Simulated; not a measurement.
# GdSi2O: one candidate of a structure search, part 3 of 4

The task: take a trial cell of GdSi2O to zero force and stress.

DFT PBE, scalar-relativistic, plane waves, PAW. Earlier steps stand in the parts before.

## Step 4: Full relaxation

The end of the coarse run is made exact in the group found at a tolerance of 0.06 Å and reduced to its primitive cell.

Input file input.yaml:

```yaml
crystal:
  lattice:
    - [2.9900014668, 0.0, 0.0]
    - [0.0, 2.9900014668, 0.0]
    - [0.0, 0.0, 7.4672781227]
  atoms:
    - { symbol: Gd, position: [0.0, 0.0, 0.5], spin: 7.71 }
    - { symbol: Si, position: [0.5, 0.0, 0.1743312879] }
    - { symbol: Si, position: [0.0, 0.5, 0.8256687121] }
    - { symbol: O, position: [0.5, 0.5, 0.0] }
basis:
  ecutwfc: 420
kpoints:
  mp_grid: { grid: [16, 16, 6] }
hamiltonian:
  xc: pbe
scf:
  occupations: { method: gaussian, width: 0.1 }
output:
  forces: true
  stress: true
  eigenvalues: true
  populations: true
  write_density: true
  write_potential: true
  elf: true
  volumetric_format: npy
magnetization:
  spin_polarized: true
relax:
  adjacent_minimum: "off"
  f_tol: 0.01
  max_steps: 80
  cell: { stress_tol: 0.05 }
```

On the command line:

```bash
$ dft run input.yaml --threads 1 --pin off --max-ram 2560MiB --backend cpu --events-out ev --progress --plain --runs-dir out
```

Log:

```text
Warning: RAYON_NUM_THREADS=1 ignored (pool sized by the plan → 1); use --threads N
Gd: projections on atomic orbitals take those of the free atom [Kr 4d10] 4f7 5s2 5p6 5d1 6s2, of charge +0.00 (hamiltonian.pseudopotentials.projection_atoms); the dataset's partial waves leave at most 2.5e-4 of an orbital's norm unspanned inside its sphere
Engine: dft, x86_64-unknown-linux-gnu
Pseudopotentials: kind: paw
Pseudopotential: Gd, paw, valence charge 18, recommended cutoff 420 eV (normal), Gd.paw
Pseudopotential: Si, paw, valence charge 4, recommended cutoff 420 eV (normal), Si.paw
Pseudopotential: O, paw, valence charge 6, recommended cutoff 420 eV (normal), O.paw
Functional definition: PBE
  parameter kappa = 0.804
  parameter beta = 0.06672455060314922
  exchange = pbe_x(kappa = kappa, mu = beta*pi^2/3)
  correlation = pbe_c(beta = beta)
Crystal: 4 atoms, lattice volume = 66.758 Å³
Basis set: ecut = 420 eV, 1261 PW (Γ), exchange–correlation on 40×40×100 points (8 copies of the dense FFT grid, shifted against one another)
Bands: 24, of which v1, the nominal top of the filled ones, is band 16 counted from 1 (15 counted from 0)
Symmetry: 8 space group operations
Space group: P-4m2 (ITA 115), of the structure as read, at distance tolerance 4.1e-5 Å
Magnetic group: BNS 115.283 (UNI 943), of the structure as read, at distance tolerance 4.1e-5 Å
k-points: 180 of 1536 (time reversal used)
Non-local potential: Gd, projectors of the file, l = 0: 3, l = 1: 2, l = 2: 2, l = 3: 3
Non-local potential: Si, projectors of the file, l = 0: 2, l = 1: 2, l = 2: 2
Non-local potential: O, projectors of the file, l = 0: 2, l = 1: 2, l = 2: 1
PAW form: soft (Blöchl's): semilocal exchange-correlation on the pseudo side does not see the compensation charge
PAW one-centre angular grid: Gd, 590 points (default); XC on 64 Gauss nodes
PAW one-centre angular grid: Si, 110 points (default); XC on 64 Gauss nodes
PAW one-centre angular grid: O, 110 points (default); XC on 64 Gauss nodes
Initial density: superposition of atomic densities (chi_scale 0.1, normalization cell, long waves 62 % of neutral atoms (reshape's long-wave potential 1.62 eV rms, cloud 2.62 Å wide))
Starting moments: Σ|m| = 7.71 μB on 1 of 4 sites
Initial wavefunctions: pseudopotential atomic-orbital guess
Functional: x = pbe(κ = 0.804, μ = 0.2195149727645171), c = pbe(β = 0.06672455060314922)
SCF iter   1: F=—  HF=-11206.302729 eV  |F-HF|=—  |Δ(HF+E_count)|=         —  Δρ=1.87e-1 (↑1.86e-1 ↓1.87e-1)  dr2=5.13e2  dr2_m=5.19e-2  M=7.049 μB ∫|m|=7.167 μB  β_m=0.30  ethr=3.10e-3  ⟨swp⟩=6.0  Hψ=39891  notcnv=0
Mixer restart at iter 1: flushing history
preconditioner: auto → Kerker (q_TF=auto, 2.414 Å⁻¹)  [metal: Δε(μ)=0.004 eV  Ē_g=6.209 eV  σ=0.100 eV  W_gap=0.02  n_scr=16 (ndim 8)  ℏωp=22.3 eV  f_vac=0.000  D(μ)=4.16/eV (n_scr^D=46)]
spin=Collinear: Kerker preconditioning applied to the charge; magnetization (m = ρ↑ − ρ↓) channel mixes plain (no charge-response kernel on spin).
SCF iter   2: F=—  HF=-11181.288914 eV  |F-HF|=—  |Δ(HF+E_count)|=    2.50e1  Δρ=6.06e-2 (↑5.77e-2 ↓6.06e-2)  dr2=6.47e1  dr2_m=1.79e-2  M=6.880 μB ∫|m|=6.984 μB  β_m=0.32  ethr=3.10e-3  ⟨swp⟩=4.5  Hψ=28299  notcnv=0  defer=430
SCF iter   3: F=—  HF=-11175.922981 eV  |F-HF|=—  |Δ(HF+E_count)|=    5.37e0  Δρ=3.78e-2 (↑3.54e-2 ↓3.78e-2)  dr2=3.88e1  dr2_m=9.03e-3  M=6.749 μB ∫|m|=6.981 μB  β_m=0.40  ethr=3.10e-3  ⟨swp⟩=3.6  Hψ=20426  notcnv=0  defer=572
SCF iter   4: F=—  HF=-11170.856101 eV  |F-HF|=—  |Δ(HF+E_count)|=    5.07e0  Δρ=2.21e-2 (↑2.14e-2 ↓2.21e-2)  dr2=4.39e0  dr2_m=3.18e-2  M=6.772 μB ∫|m|=7.058 μB  β_m=0.70  ethr=3.10e-3  ⟨swp⟩=5.5  Hψ=25288  notcnv=0  defer=439
SCF iter   5: F=—  HF=-11170.381103 eV  |F-HF|=—  |Δ(HF+E_count)|=   4.75e-1  Δρ=1.17e-2 (↑1.10e-2 ↓1.17e-2)  dr2=2.25e-1  dr2_m=2.47e-2  M=7.014 μB ∫|m|=7.248 μB  β_m=0.76  ethr=3.10e-3  ⟨swp⟩=5.5  Hψ=24740  notcnv=0  defer=422
SCF iter   6: F=—  HF=-11170.367105 eV  |F-HF|=—  |Δ(HF+E_count)|=   1.40e-2  Δρ=9.98e-3 (↑7.83e-3 ↓9.98e-3)  dr2=3.46e-1  dr2_m=1.66e-3  M=7.144 μB ∫|m|=7.368 μB  β_m=0.66  ethr=7.02e-4  ⟨swp⟩=5.4  Hψ=26033  notcnv=0  defer=376
SCF iter   7: F=—  HF=-11170.359732 eV  |F-HF|=—  |Δ(HF+E_count)|=   7.37e-3  Δρ=5.11e-3 (↑4.08e-3 ↓5.11e-3)  dr2=9.02e-2  dr2_m=4.15e-3  M=7.197 μB ∫|m|=7.424 μB  β_m=0.83  ethr=7.02e-4  ⟨swp⟩=4.1  Hψ=22537  notcnv=0  defer=365
SCF iter   8: F=—  HF=-11170.354859 eV  |F-HF|=—  |Δ(HF+E_count)|=   4.87e-3  Δρ=1.27e-3 (↑1.27e-3 ↓9.97e-4)  dr2=6.39e-3  dr2_m=5.08e-5  M=7.248 μB ∫|m|=7.478 μB  β_m=0.90  ethr=2.82e-4  ⟨swp⟩=3.9  Hψ=19296  notcnv=0  defer=367
SCF iter   9: F=—  HF=-11170.354379 eV  |F-HF|=—  |Δ(HF+E_count)|=   4.80e-4  Δρ=5.04e-4 (↑4.70e-4 ↓5.04e-4)  dr2=2.23e-3  dr2_m=5.55e-6  M=7.251 μB ∫|m|=7.484 μB  β_m=0.95  ethr=2.00e-5  ⟨swp⟩=1.9  Hψ=11549  notcnv=0  defer=361
SCF iter  10: F=—  HF=-11170.354094 eV  |F-HF|=—  |Δ(HF+E_count)|=   2.85e-4  Δρ=1.08e-4 (↑8.01e-5 ↓1.08e-4)  dr2=1.66e-5  dr2_m=1.76e-6  M=7.252 μB ∫|m|=7.488 μB  β_m=0.98  ethr=6.96e-6  ⟨swp⟩=2.4  Hψ=11491  notcnv=0  defer=361
SCF iter  11: F=—  HF=-11170.354136 eV  |F-HF|=—  |Δ(HF+E_count)|=   4.16e-5  Δρ=2.71e-5 (↑2.59e-5 ↓2.71e-5)  dr2=2.58e-6  dr2_m=1.81e-8  M=7.254 μB ∫|m|=7.490 μB  β_m=0.99  ethr=5.19e-8  ⟨swp⟩=2.1  Hψ=14580  notcnv=0  defer=361
SCF iter  12: F=—  HF=-11170.354136 eV  |F-HF|=—  |Δ(HF+E_count)|=   4.79e-8  Δρ=1.22e-5 (↑8.38e-6 ↓1.22e-5)  dr2=3.26e-7  dr2_m=8.75e-9  M=7.254 μB ∫|m|=7.490 μB  β_m=0.99  ethr=8.07e-9  ⟨swp⟩=2.1  Hψ=12717  notcnv=0  defer=361
SCF iter  13: F=—  HF=-11170.354136 eV  |F-HF|=—  |Δ(HF+E_count)|=   1.81e-7  Δρ=2.48e-6 (↑2.48e-6 ↓2.35e-6)  dr2=1.45e-8  dr2_m=5.76e-10  M=7.254 μB ∫|m|=7.490 μB  β_m=1.00  ethr=1.02e-9  ⟨swp⟩=2.0  Hψ=14365  notcnv=0  defer=361
iter 14 did not close the SCF: its close was put off until two iterations running show no level that it waits for move by more than its bar (scf_convergence_deferred on its scf_iter line)
SCF iter  14: F=-11170.354136 eV  HF=-11170.354136 eV  |F-HF|=2.76e-9  |Δ(HF+E_count)|=  6.98e-10  Δρ=1.25e-6 (↑8.62e-7 ↓1.25e-6)  dr2=3.42e-9  dr2_m=1.80e-10  M=7.254 μB ∫|m|=7.490 μB  β_m=1.00  ethr=4.54e-11  ⟨swp⟩=13.5  Hψ=77682  notcnv=0
iter 15 did not close the SCF: its close was put off until two iterations running show no level that it waits for move by more than its bar (scf_convergence_deferred on its scf_iter line)
SCF iter  15: F=-11170.354136 eV  HF=-11170.354136 eV  |F-HF|=3.64e-12  |Δ(HF+E_count)|=  1.93e-10  Δρ=1.76e-7 (↑1.76e-7 ↓1.60e-7)  dr2=7.22e-11  dr2_m=4.29e-12  M=7.254 μB ∫|m|=7.490 μB  β_m=1.00  ethr=1.07e-11  ⟨swp⟩=5.3  Hψ=45784  notcnv=0
SCF iter  16: F=-11170.354136 eV  HF=-11170.354136 eV  |F-HF|=2.73e-11  |Δ(HF+E_count)|=  2.00e-11  Δρ=1.40e-7 (↑8.17e-8 ↓1.40e-7)  dr2=2.56e-11  dr2_m=1.31e-12  M=7.254 μB ∫|m|=7.490 μB  ethr=1.00e-12  ⟨swp⟩=5.0  Hψ=38782  notcnv=0
SCF 1 converged in 16 iterations: F = -11170.354136 eV  dr2 = 2.56e-11
relax step   1: F+E_penalty+E_count = -11170.35413580 eV  Δ(F+E_penalty+E_count) = +0.000e0 eV  max|allowed force component| = 2.840e-2 eV/Å  Δτ_max = 0.0000 Å  P = +0.225 GPa  Ω = 66.758 Å³  (16 SCF iters, accepted)
[... 20 lines left out ...]
relax step   2: F+E_penalty+E_count = -11170.35613703 eV  Δ(F+E_penalty+E_count) = -2.001e-3 eV  max|allowed force component| = 5.406e-2 eV/Å  Δτ_max = 0.0024 Å  P = +0.048 GPa  Ω = 67.215 Å³  energy of the carried Pulay correction = -5.803e-4 eV  (9 SCF iters, dr2 threshold 4.00e-7 eV, accepted)
[... 13 lines left out ...]
relax step   3: F+E_penalty+E_count = -11170.35623749 eV  Δ(F+E_penalty+E_count) = -1.005e-4 eV  max|allowed force component| = 1.449e-2 eV/Å  Δτ_max = 0.0030 Å  P = -0.096 GPa  Ω = 67.323 Å³  energy of the carried Pulay correction = -7.165e-4 eV  (7 SCF iters, dr2 threshold 1.83e-7 eV, accepted)
[... 11 lines left out ...]
relax step   4: F+E_penalty+E_count = -11170.35631523 eV  Δ(F+E_penalty+E_count) = -7.774e-5 eV  max|allowed force component| = 6.158e-3 eV/Å  Δτ_max = 0.0006 Å  P = -0.038 GPa  Ω = 67.285 Å³  energy of the carried Pulay correction = -6.683e-4 eV  (6 SCF iters, dr2 threshold 4.71e-8 eV, accepted)
[... 12 lines left out ...]
relax step   5: F+E_penalty+E_count = -11170.35635103 eV  Δ(F+E_penalty+E_count) = -3.580e-5 eV  max|allowed force component| = 2.883e-6 eV/Å  Δτ_max = 0.0004 Å  P = +0.001 GPa  Ω = 67.261 Å³  energy of the carried Pulay correction = -6.385e-4 eV  (7 SCF iters, dr2 threshold 7.80e-9 eV, accepted)
[... 13 lines left out ...]
relax step   6: F+E_penalty+E_count = -11170.35708288 eV  Δ(F+E_penalty+E_count) = -7.318e-4 eV  max|allowed force component| = 4.251e-5 eV/Å  Δτ_max = 0.0000 Å  P = +0.020 GPa  Ω = 67.261 Å³  stress off target by 3.12e-2 GPa  SCF on the basis re-selected at this cell (its energy is not comparable with the rows above)  (6 SCF iters)
basis re-selected at this cell: Δ(F+E_penalty+E_count) = -7.318e-4 eV, ΔP = +0.019 GPa vs the last step (what re-selecting the basis moved, of the pressure what is left beyond the Pulay correction that the steps carried, after the strain that the cell walked since its last selection, with what the two solves' SCF thresholds leave and, on support functions, any second-order correction that the steps lacked; it is no measure of the basis error at this ecutwfc). The dense FFT grid was sized anew with the basis: this SCF ran on 24×24×50 points, the steps before it on 20×20×50, so part of this shift can come from that change (see relax.cell in the input reference). This SCF's stress stands 3.12e-2 GPa from its target on what of the cell is left free (relax.cell.stress_tol is 5.00e-2 GPa) and its largest allowed force component is 4.25e-5 eV/Å (relax.f_tol is 1.00e-2 eV/Å): within both
SCF converged after 6 iterations
Magnetization: 7.2731 μB (19.6366 up, 12.3634 down)
Absolute magnetization: 7.4970 μB (∫|ρ↑−ρ↓|, with the PAW one-centre terms)
Spin contamination: 0.1082 ħ² per cell (⟨S²⟩ above its minimum at these occupations)
Per-site moments (μB) at R_I (Å): [(7.081203929500474, 1.1771825091942378), (-0.01510434585120504, 0.81712975099201), (-0.0151043458512055, 0.8171297509920099), (-0.010585331565991729, 0.8171297509920099)]
Free energy (F): -11170.357083 eV
Harris-Foulkes:  -11170.357083 eV  (|F-HF|=1.09e-11)
Internal energy: -11170.348161 eV  (E = F + TS)
E sigma→0 (E₀):  -11170.352622 eV
Entropy (-TS):   -0.008922 eV (-2.230 meV/atom)
Fermi energy:    11.680903 eV
--- Per-component energies (eV) ---
  E_band       = 8.389742
  E_kinetic    = 663.768860
  E_local      = -2932.455945  (includes V_loc(G=0)·N_el)
  E_nonlocal   = 386.021255
  E_hartree    = 1238.687108
  E_xc         = -419.488244
  E_vxc        = -443.522812  (∫ρ·V_xc dr)
  E_paw        = -7631.156938  (= ΣΔE_a)
  E_vpaw       = -142.798395  (= ΣTr[D̂ρ^β])
  E_aug_tail   = 0.002382  (compensation charges beyond the density's cutoff)
  E_ewald      = -2475.726639
  E_smearing   = -0.008922  (= −TS)
  E_closure    = -0.000000  (closes the sum)
  Σ components = -11170.357083   (vs F -11170.357083, Δ=0.00e0)
--- Forces (eV/Å), atoms counted from 1 ---
  atom   1  Gd     0.00000000     0.00000000    -0.00000000
  atom   2  Si    -0.00000000     0.00000000     0.00004251
  atom   3  Si    -0.00000000     0.00000000    -0.00004251
  atom   4  O     -0.00000000    -0.00000000     0.00000000
  max |Σ_I F_I| component: 3.05e-16 eV/Å
--- Stress (GPa, compression-positive) ---
        0.031238      -0.000000      -0.000000
       -0.000000       0.031238       0.000000
       -0.000000       0.000000      -0.003949
  P = ⅓ Tr σ = 0.0195 GPa (0.195 kbar)
--- Band table (eV; the first three rows and the last of 360) ---
  k-point 0 ↑: bands = ["-33.1655", "-10.7651", "-10.5934", "-9.8320", "-9.8320", "0.8195", "3.1296", "5.0519", "5.0519", "7.3781", "7.4718", "7.4718", "7.4911", "7.4940", "7.6249", "7.6456", "7.6456", "8.4583", "10.3391", "11.1376", "14.3809", "14.6575", "14.6575", "17.2260"]
  k-point 1 ↑: bands = ["-33.1655", "-10.7839", "-10.5731", "-9.8320", "-9.8320", "0.7396", "3.3318", "5.0518", "5.0518", "7.0534", "7.4110", "7.4718", "7.4718", "7.4912", "7.6249", "7.6452", "7.6452", "8.7738", "10.2786", "11.1304", "14.3640", "14.7248", "14.7248", "17.0930"]
  k-point 2 ↑: bands = ["-33.1655", "-10.8134", "-10.5406", "-9.8320", "-9.8320", "0.6017", "3.7772", "5.0515", "5.0515", "6.4098", "7.4071", "7.4718", "7.4718", "7.4904", "7.6249", "7.6445", "7.6445", "9.2210", "10.1176", "11.1035", "14.3641", "14.8895", "14.8895", "16.6024"]
  k-point 179 ↓: bands = ["-29.6432", "-9.6651", "-9.0460", "-9.0460", "-7.9398", "2.2750", "2.2750", "3.3534", "8.5396", "8.5396", "8.6456", "9.4405", "9.6955", "11.2291", "12.4572", "12.4572", "12.7135", "12.7135", "12.8908", "12.9419", "13.0832", "13.2101", "13.2101", "15.6364"]
--- Relaxed structure (5 steps of the walk, 5 accepted, 1 SCFs on fresh bases) ---
  F+E_penalty+E_count = -11170.35708288 eV   max|allowed force component| = 4.251e-5 eV/Å   (the final SCF, on the basis selected at the relaxed cell)
  cell:  # Å, volume = 67.2613 Å³
    - [3.0095258317607287, 2.218010186594881e-36, 3.4068636466097375e-33]
    - [2.218010186594881e-36, 3.0095258317607287, 0.0]
    - [8.508356486720247e-33, 0.0, 7.426242832305943]
  atoms:
    - { symbol: Gd, position: [1.352659163589543e-33, -5.147557589468029e-85, 0.49999999999999994] }
    - { symbol: Si, position: [0.49999999999999994, -4.176194859519056e-53, 0.1734803274068423] }
    - { symbol: Si, position: [8.373604346030507e-34, 0.49999999999999994, 0.8265196725931577] }
    - { symbol: O, position: [0.49999999999999994, 0.49999999999999994, 1.4519375797582873e-20] }
--- Löwdin populations: 4 sites ---
  site symbol       q [e]    m [muB]
     0     Gd     18.0620     7.4048
     1     Si      3.5590    -0.0539
     2     Si      3.5590    -0.0539
     3      O      6.6244    -0.0125
  spilling = 0.006113 (of n_electrons = 32.000000)
```

It took 14 min on 1 thread of AMD EPYC (Zen 3), shared host; peak memory 0.83 GiB.

Relaxation path:

| step | energy from step 1 (eV/cell) | largest force component (eV/Å) | pressure (GPa) | volume (Å³) |
| --- | --- | --- | --- | --- |
| 1 | 0.0000 | 0.0284 | 0.22 | 66.76 |
| 2 | -0.0020 | 0.0541 | 0.05 | 67.22 |
| 3 | -0.0021 | 0.0145 | -0.10 | 67.32 |
| 4 | -0.0022 | 0.0062 | -0.04 | 67.28 |
| 5 | -0.0022 | 0.0000 | 0.00 | 67.26 |
| 6 | -0.0029 | 0.0000 | 0.02 | 67.26 |

Step 1 is the start. Step 6 repeats the geometry before it on a plane-wave basis chosen anew for that cell, so its energy need not be comparable with the rows above.

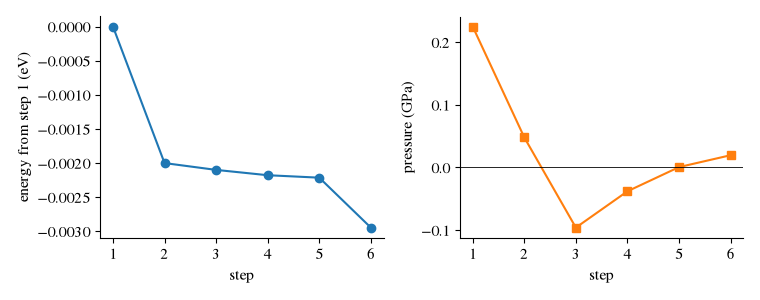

Energy and pressure along the relaxation.

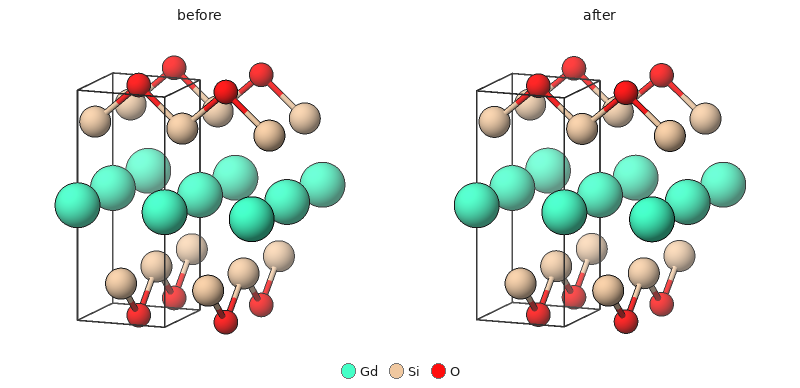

Before and after, at one scale. The change is too small to see at this scale.

|  | before | after | change |
| --- | --- | --- | --- |
| a (Å) | 2.990 | 3.010 | +0.7 % |
| b (Å) | 2.990 | 3.010 | +0.7 % |
| c (Å) | 7.467 | 7.426 | -0.5 % |
| volume (Å³/atom) | 16.69 | 16.82 | +0.8 % |
| shortest distance (Å) | 1.982 | 1.981 | -0.1 % |
| space group (0.01 Å) | P-4m2 | P-4m2 | same |

Forces and stress were held to the start's 8 operations: a distortion of lower symmetry was not tested.

By site:

| atom | moment in the atom's sphere (μB) | Löwdin electrons |
| --- | --- | --- |
| Gd1 | 7.08 | 18.06 |
| Si2 | -0.02 | 3.56 |
| Si3 | -0.02 | 3.56 |
| O4 | -0.01 | 6.62 |

The Löwdin counts miss 0.20 of the 32 electrons, which the atomic orbitals do not span, so they are no charges.

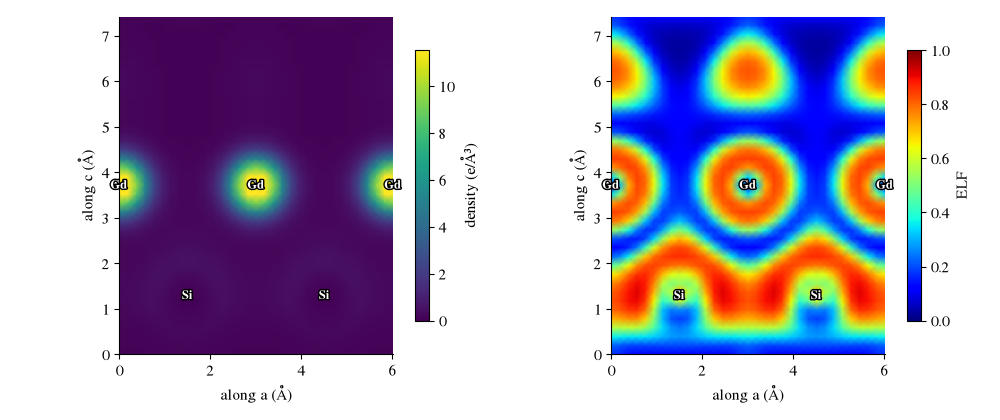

Density (left) and ELF (right) in a lattice plane of the grid's cell (edges 3.01 and 7.43 Å, at 0.000 of the third edge), which holds Gd and Si. Only atoms in the plane are labelled; the density scale stops at 11.53 e/Å³. Both are smooth fields of the valence electrons: close to the nuclei they are not physical.

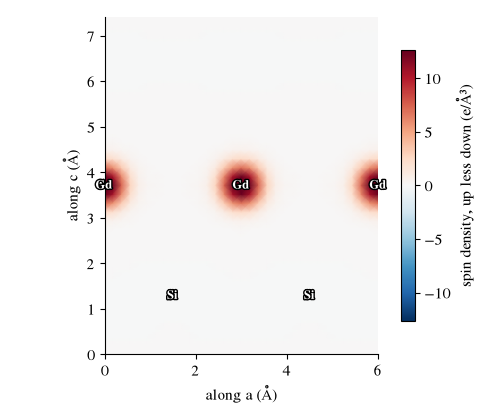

Spin density in a lattice plane of the grid's cell (edges 3.01 and 7.43 Å, at 0.000 of the third edge), which holds Gd and Si.

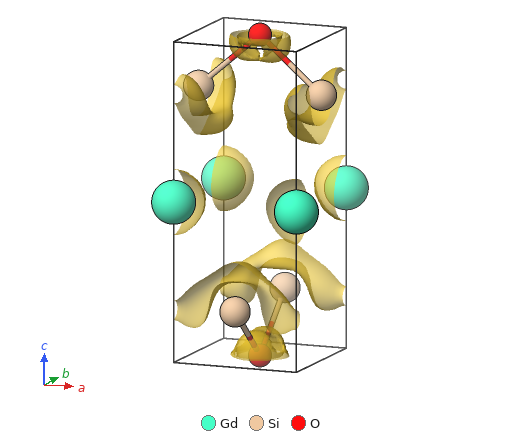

Surface of ELF = 0.80, drawn in one cell.

The highest ELF values outside the cores: 0.91 in the shell around Si, 0.9 Å from Si; 0.86 beside Si, off the lines to its neighbours, 0.9 Å from Si; 0.84 on the O–Si line, 0.7 Å from O.

(Part 3 of 4 ends here.)
